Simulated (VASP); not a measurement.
# CdSe and CdTe: how the bands change down the column

CdSe and CdTe in one structure type (F4̄3m), both computed with LDA and spin–orbit coupling in VASP. They differ in one element alone, Se and Te, which stand in one column of the periodic table. Each panel has its zero at its own valence-band top.

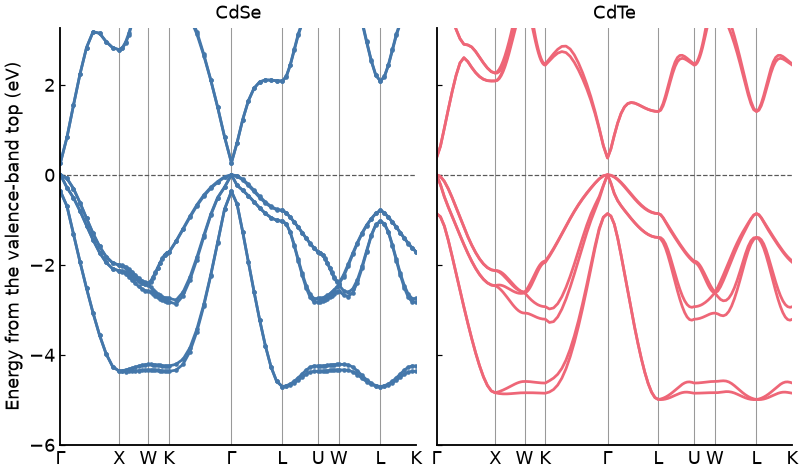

| compound | a (Å) | gap on the path (eV) | kind | valence top | conduction bottom |
| --- | --- | --- | --- | --- | --- |
| CdSe | 6.05 | 0.27 | direct | Γ | Γ |
| CdTe | 6.41 | 0.37 | direct | Γ | Γ |

From CdSe to CdTe the gap rises, from 0.27 to 0.37 eV. Both gaps are direct on this path. Spin–orbit coupling is included.

Measured cost of the runs behind these results (VASP, SCF and bands, LDA, spin-orbit, 2 atoms), on shared hosts:

| formula | k-mesh | cutoff | hardware | wall time |
| --- | --- | --- | --- | --- |
| CdSe | 6×6×6 | 350 eV | 4 MPI ranks of Intel Xeon Platinum 8259CL at 2.50GHz (Skylake/Cascade Lake) | 36 s |
| CdTe | 8×8×8 | 400 eV | 4 MPI ranks of Intel Xeon Platinum 8488C (Sapphire Rapids) | 91 s |
